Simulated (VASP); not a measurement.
# Li₂CoCl₄ seen along its three axes

Li₂CoCl₄ (space group Cmmm, No. 65), a = 7.189 Å, b = 10.126 Å and c = 3.479 Å. The picture shows the structure after relaxing cell and atoms with PBEsol in VASP.

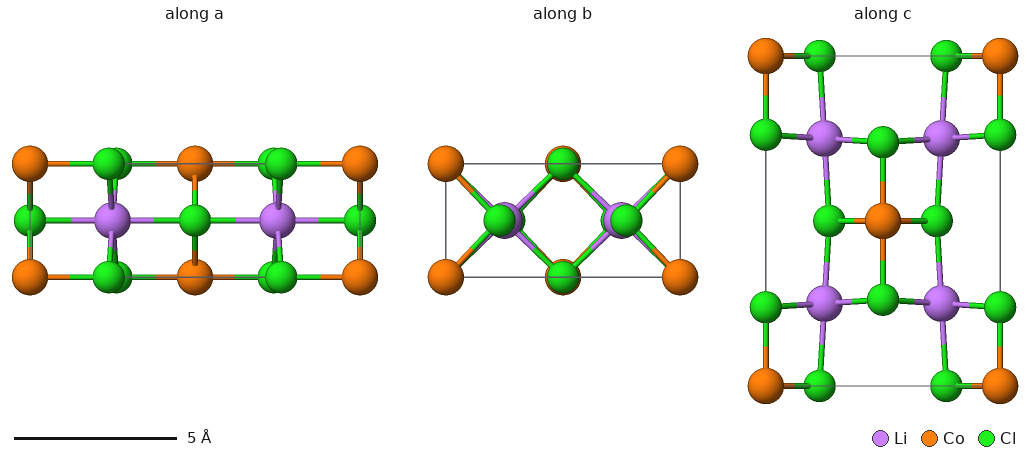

All three outlines are rectangles: b and c (10.13 by 3.48 Å) down a, a and c (7.19 by 3.48 Å) down b and a and b (7.19 by 10.13 Å) down c.

Atoms that lie behind one another merge in such a view: the 32 balls drawn show at 19 places down a, 12 places down b and 21 places down c.

Cost of the run (VASP, cell relaxation, PBEsol, spin-polarised, Li2CoCl4, 7 atoms, k-mesh 4×4×6, cutoff 700 eV): 6 min of wall time on 8 MPI ranks of Intel Xeon 6975P-C (Granite Rapids), shared host.
